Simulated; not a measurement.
# Single-point calculation of Ta5SiH

System: Ta5SiH (slab, 7 atoms in the cell).
Method: DFT, PBEsol, plane waves, PAW, no spin polarisation.

The structure derives from an entry of the Crystallography Open Database.

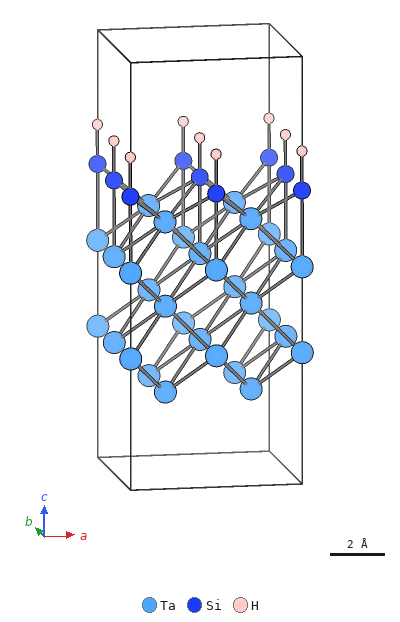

The input geometry (ball-and-stick view of the 2 × 2 repeat of the cell, with the vacuum cut short, seen slightly off an axis). An atom can appear more than once, as a periodic image.

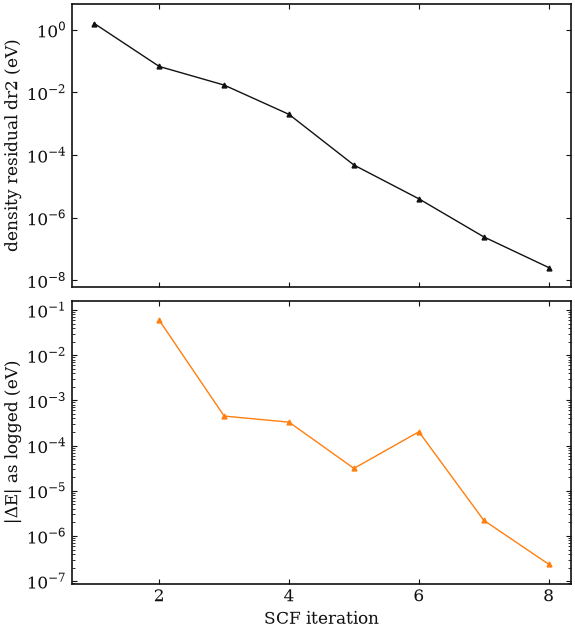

Convergence of the self-consistent field: density residual dr2 and size of the energy change against the SCF iteration. The residual falls at every step.

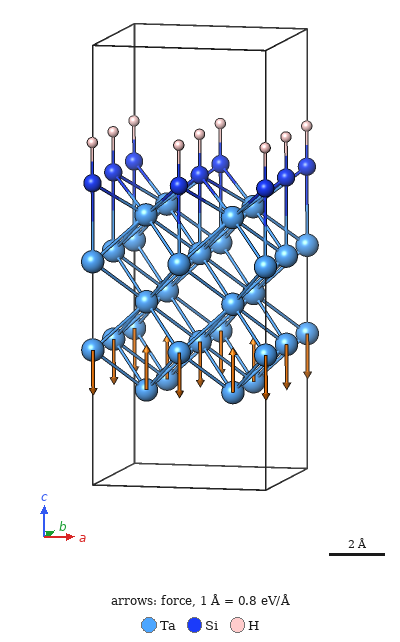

Forces on the atoms as orange arrows (ball-and-stick view of the 2 × 2 repeat of the cell, with the vacuum cut short, seen slightly off an axis); the smallest are left out. The largest act on Ta2 (1.37 eV/Å); Ta1 (1.36 eV/Å). Atoms are counted from 1 in the order of the input and aren't labelled in the picture. The geometry is not a stationary point of this energy.

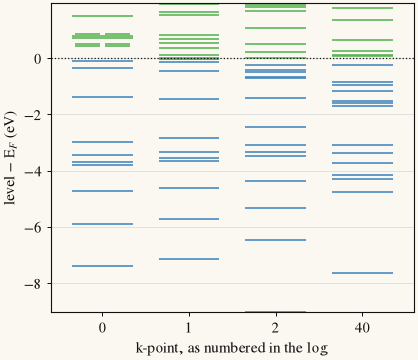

Kohn–Sham levels near the Fermi level (dotted) at the few k-points that the log prints; levels within 0.02 eV of each other stand side by side. The system is metallic on the full mesh.

The input and output of the run follow.

**The input**
```yaml
crystal:
  lattice:
    - [3.2805195245, 0.0, 0.0]
    - [0.0, 3.2805195245, 0.0]
    - [0.0, 0.0, 26.9910390491]
  atoms:
    - { symbol: Ta, position: [0.5, 0.5, 0.3149193325] }
    - { symbol: Ta, position: [0.0, 0.0, 0.375689863] }
    - { symbol: Ta, position: [0.5003736538, 0.4999819271, 0.4365823027] }
    - { symbol: Ta, position: [-0.0018090137, -0.0013960994, 0.4973912313] }
    - { symbol: Ta, position: [0.4954975449, 0.4970568426, 0.5562440562] }
    - { symbol: Si, position: [0.9959090514, 0.9972487297, 0.60566898] }
    - { symbol: H, position: [0.9945624571, 0.9966863701, 0.6616086911] }
  symmetry: { detect: false }
basis:
  ecutwfc: 420
kpoints:
  mp_grid: { grid: [9, 9, 1] }
hamiltonian:
  xc: pbesol
scf:
  occupations: { method: gaussian, width: 0.1 }
output:
  forces: true
  eigenvalues: true
efield:
  axis: 3
  dipole_correction: true
  ramp_width: 0.04
```

Run as:
```bash
dft run input.yaml --threads 2 --pin off --max-ram 5120MiB --backend cpu --events-out ev --progress --plain --runs-dir out
```

**The program's output**
```
Engine: dft, x86_64-unknown-linux-gnu
Pseudopotentials: kind: paw
Pseudopotential: Ta, paw, valence charge 13, recommended cutoff 420 eV (normal), Ta.paw
Pseudopotential: Si, paw, valence charge 4, recommended cutoff 420 eV (normal), Si.paw
Pseudopotential: H, paw, valence charge 1, recommended cutoff 420 eV (normal), H.paw
Functional definition: PBEsol
  exchange = pbesol_x
  correlation = pbesol_c
Crystal: 7 atoms, lattice volume = 290.472 Å³
Basis set: ecut = 420 eV, 5731 PW (Γ), exchange–correlation on 48×48×384 points (8 copies of the dense FFT grid, shifted against one another)
Bands: 42, of which v1, the nominal top of the filled ones, is band 35 counted from 1 (34 counted from 0)
Symmetry: 1 space group operations
k-points: 41 of 81 (time reversal used)
Non-local potential: Ta, projectors of the file, l = 0: 3, l = 1: 2, l = 2: 2, l = 3: 1
Non-local potential: Si, projectors of the file, l = 0: 2, l = 1: 2, l = 2: 2
Non-local potential: H, projectors of the file, l = 0: 2, l = 1: 1
PAW form: soft (Blöchl's): semilocal exchange-correlation on the pseudo side does not see the compensation charge
PAW frozen core: Ta, regenerated for the run's functional, and the local potential with it (the file was generated under x = pbe(κ = 0.804, μ = 0.2195149727645171), c = pbe(β = 0.06672455060314922))
PAW frozen core: Si, regenerated for the run's functional, and the local potential with it (the file was generated under x = pbe(κ = 0.804, μ = 0.2195149727645171), c = pbe(β = 0.06672455060314922))
PAW one-centre angular grid: Ta, 590 points (default); XC on 64 Gauss nodes
PAW one-centre angular grid: Si, 110 points (default); XC on 64 Gauss nodes
PAW one-centre angular grid: H, 110 points (default); XC on 64 Gauss nodes
Initial density: superposition of atomic densities (neutral atoms: chi_scale 0, normalization atom), corrected by the library's trained network
Initial wavefunctions: pseudopotential atomic-orbital guess
Functional: x = pbesol(κ = 0.804, μ = 0.12345679012345678), c = pbesol(β = 0.046)
SCF iter   1: F=—  HF=-49667.554841 eV  |F-HF|=—  |Δ(HF+E_count)|=         —  Δρ=6.49e-3  dr2=1.59e0  ethr=1.77e-3  p=-0.094 e·Å  D=-5.85e-2 V/Å  ΔV_dip=1.58 eV  dr2_dipole=2.68e-2  V_vac-E_F(+/−)=5.70/4.13 eV  ⟨swp⟩=8.6  Hψ=9030  notcnv=0
efield: sawtooth ramp at fractional position 0.9683 (placed from the atoms, in the widest stretch of the axis that holds none; the zero of the levels goes with the place), width 0.0400; the density the first Hamiltonian is built on has a dipole p = -0.094 e·Å; the dipole correction subtracts the counter field D = -5.85e-2 V/Å, which shifts the + side's vacuum level by +1.58 eV against the − side's; the planar-averaged density in the ramp window peaks in size at 2.5e-5 e/Å³
preconditioner: auto → LDOS  [metal: Δε(μ)=0.011 eV  Ē_g=4.174 eV  σ=0.100 eV  W_gap=0.06  n_scr=54 (ndim 8)  ℏωp=11.9 eV  f_vac=0.555  D(μ)=7.45/eV (n_scr^D=54)  β→1.0]
SCF iter   2: F=—  HF=-49667.495321 eV  |F-HF|=—  |Δ(HF+E_count)|=   5.95e-2  Δρ=2.16e-3  dr2=6.76e-2  ethr=1.77e-3  p=-0.084 e·Å  D=-5.26e-2 V/Å  ΔV_dip=1.42 eV  dr2_dipole=3.78e-2  V_vac-E_F(+/−)=5.41/4.00 eV  ⟨swp⟩=2.2  Hψ=2152  notcnv=0  defer=12
SCF iter   3: F=—  HF=-49667.494871 eV  |F-HF|=—  |Δ(HF+E_count)|=   4.50e-4  Δρ=8.10e-4  dr2=1.72e-2  ethr=9.66e-5  p=-0.072 e·Å  D=-4.46e-2 V/Å  ΔV_dip=1.20 eV  dr2_dipole=2.44e-4  V_vac-E_F(+/−)=5.32/4.11 eV  ⟨swp⟩=2.4  Hψ=2474  notcnv=0  defer=48
SCF iter   4: F=—  HF=-49667.494541 eV  |F-HF|=—  |Δ(HF+E_count)|=   3.30e-4  Δρ=2.63e-4  dr2=1.99e-3  ethr=2.46e-5  p=-0.072 e·Å  D=-4.45e-2 V/Å  ΔV_dip=1.20 eV  dr2_dipole=1.07e-3  V_vac-E_F(+/−)=5.29/4.08 eV  ⟨swp⟩=1.9  Hψ=2053  notcnv=0  defer=48
SCF iter   5: F=—  HF=-49667.494510 eV  |F-HF|=—  |Δ(HF+E_count)|=   3.13e-5  Δρ=7.72e-5  dr2=4.80e-5  ethr=2.85e-6  p=-0.070 e·Å  D=-4.37e-2 V/Å  ΔV_dip=1.18 eV  dr2_dipole=4.99e-6  V_vac-E_F(+/−)=5.27/4.09 eV  ⟨swp⟩=1.9  Hψ=1998  notcnv=0  defer=48
SCF iter   6: F=—  HF=-49667.494712 eV  |F-HF|=—  |Δ(HF+E_count)|=   2.02e-4  Δρ=2.39e-5  dr2=4.01e-6  ethr=6.86e-8  p=-0.070 e·Å  D=-4.37e-2 V/Å  ΔV_dip=1.18 eV  dr2_dipole=4.78e-7  V_vac-E_F(+/−)=5.27/4.09 eV  ⟨swp⟩=3.4  Hψ=3491  notcnv=0  defer=47
SCF iter   7: F=—  HF=-49667.494714 eV  |F-HF|=—  |Δ(HF+E_count)|=   2.22e-6  Δρ=5.73e-6  dr2=2.44e-7  ethr=5.73e-9  p=-0.070 e·Å  D=-4.37e-2 V/Å  ΔV_dip=1.18 eV  dr2_dipole=4.24e-8  V_vac-E_F(+/−)=5.27/4.09 eV  ⟨swp⟩=2.4  Hψ=2691  notcnv=0  defer=47
SCF iter   8: F=-49667.494715 eV  HF=-49667.494714 eV  |F-HF|=2.66e-8  |Δ(HF+E_count)|=   2.37e-7  Δρ=1.85e-6  dr2=2.56e-8  ethr=1.43e-10  p=-0.070 e·Å  D=-4.37e-2 V/Å  ΔV_dip=1.18 eV  dr2_dipole=4.87e-9  V_vac-E_F(+/−)=5.27/4.09 eV  ⟨swp⟩=15.4  Hψ=8475  notcnv=0
SCF 1 converged in 8 iterations: F = -49667.494715 eV  dr2 = 2.56e-8
  greatest PAW one-centre occupation: 1.000 electrons in one spin orbital (limit 2), on the Ta atom at site 3 (counted from 0), in its partial waves of l = 0
SCF converged after 8 iterations
Free energy (F): -49667.494715 eV
Harris-Foulkes:  -49667.494714 eV  (|F-HF|=2.66e-8)
Internal energy: -49667.460469 eV  (E = F + TS)
E sigma→0 (E₀):  -49667.477592 eV
Entropy (-TS):   -0.034245 eV (-4.892 meV/atom)
Fermi energy:    3.393543 eV
Dipole field:    D = -0.043757 V/Å  (p = -0.070242 e·Å, saw-weighted, corrected)
Work function:   Φ+ = 5.2698 eV   Φ− = 4.0888 eV
Levels:          The Fermi level and band energies are counted from a zero that moves with the ramp; work functions are not
--- Per-component energies (eV) ---
  E_band       = -1530.209111
  E_kinetic    = 1880.586177
  E_local      = -85624.848877  (includes V_loc(G=0)·N_el)
  E_nonlocal   = 114.483327
  E_hartree    = 41877.217995
  E_xc         = -1145.278643
  E_vxc        = -1073.203853  (∫ρ·V_xc dr)
  E_paw        = -41861.807302  (= ΣΔE_a)
  E_vpaw       = -578.420123  (= ΣTr[D̂ρ^β])
  E_aug_tail   = -0.000466  (compensation charges beyond the density's cutoff)
  E_efield     = 0.001537  (sawtooth field / dipole correction)
  E_vefield    = -3.237095  (∫n·V_field dr)
  E_ewald      = 35091.085991
  E_core_change = 1.099793  (= ΣΔE_core)
  E_smearing   = -0.034245  (= −TS)
  E_closure    = -0.000000  (closes the sum)
  Σ components = -49667.494715   (vs F -49667.494715, Δ=0.00e0)
--- Forces (eV/Å), atoms counted from 1 ---
  atom   1  Ta    -0.00084246     0.00020179     1.35624980
  atom   2  Ta     0.00959273     0.00140120    -1.37297364
  atom   3  Ta    -0.02402971    -0.01165601    -0.00813636
  atom   4  Ta    -0.00692633    -0.00192078     0.00378436
  atom   5  Ta     0.02737459     0.01497170     0.01588941
  atom   6  Si    -0.00906461    -0.00474471    -0.00508599
  atom   7  H      0.00389685     0.00174750     0.01029242
  max |Σ_I F_I| component: 2.00e-5 eV/Å
--- Band table (eV; the first three rows and the last of 41) ---
  k-point 0: bands = ["-64.8107", "-63.7786", "-63.7167", "-63.6251", "-63.5029", "-31.3830", "-31.2024", "-31.2024", "-30.5388", "-30.4577", "-30.4444", "-30.4432", "-30.2788", "-30.2788", "-30.1818", "-29.9801", "-29.9801", "-29.8259", "-29.6933", "-29.6929", "-6.3045", "-3.9806", "-2.4866", "-1.3385", "-0.4082", "-0.2893", "-0.0449", "0.4308", "2.0013", "3.0599", "3.3064", "3.8233", "3.8233", "3.9086", "3.9092", "4.0944", "4.1825", "4.2561", "4.2565", "4.8918", "5.3944", "5.3946"]
  k-point 1: bands = ["-64.8095", "-63.7753", "-63.7131", "-63.6250", "-63.5063", "-31.3867", "-31.2340", "-31.1949", "-30.5553", "-30.5415", "-30.4232", "-30.3964", "-30.3430", "-30.2701", "-30.1235", "-30.0142", "-29.9874", "-29.7965", "-29.7130", "-29.7114", "-6.1258", "-3.7410", "-2.3324", "-1.2171", "-0.2478", "-0.1455", "0.0413", "0.5733", "1.9315", "2.9264", "3.2418", "3.3535", "3.4124", "3.5221", "3.7529", "3.9416", "4.0780", "4.2323", "4.9298", "5.0337", "5.3217", "5.4419"]
  k-point 2: bands = ["-64.8063", "-63.7669", "-63.7032", "-63.6247", "-63.5159", "-31.3984", "-31.3099", "-31.1759", "-30.6387", "-30.6277", "-30.4185", "-30.3770", "-30.3635", "-30.2451", "-30.0932", "-30.0300", "-30.0083", "-29.7755", "-29.7659", "-29.7326", "-5.6321", "-3.0678", "-1.9402", "-0.9678", "-0.1013", "0.0633", "0.3181", "0.9420", "1.9649", "2.6717", "2.7121", "2.8904", "2.9687", "3.1491", "3.4144", "3.6185", "3.9002", "4.4739", "5.0631", "5.2102", "5.2746", "5.7444"]
  k-point 40: bands = ["-64.7995", "-63.7498", "-63.6813", "-63.6195", "-63.5389", "-31.4368", "-31.4204", "-31.1730", "-30.7740", "-30.7267", "-30.5384", "-30.4720", "-30.2182", "-30.1947", "-30.1223", "-30.0941", "-29.9722", "-29.9001", "-29.7803", "-29.7405", "-4.2550", "-1.3567", "-0.9108", "-0.7465", "-0.3218", "0.0224", "0.2902", "1.6901", "1.7882", "1.8690", "2.2293", "2.4397", "2.5347", "3.1415", "3.4634", "3.5133", "3.6630", "4.0472", "4.7475", "5.1927", "5.4778", "6.3288"]
```

**Key numbers**

```tsv
quantity	value
outcome	converged
electrons treated	70
free energy	−49667.4947 eV
Fermi energy	3.394 eV
gap on the k-point mesh	none (metallic)
largest force (length of the vector)	1.373 eV/Å
hardware	2 threads of AMD EPYC (Zen 5), 32 GiB of memory available, shared host
wall time	6 s (CPU time 12 s)
peak memory	0.75 GiB
```

**Remarks**

Settings chosen away from the usual ones: crystal.symmetry set to {"detect": false}. Spin–orbit coupling is left out, which matters for Ta.
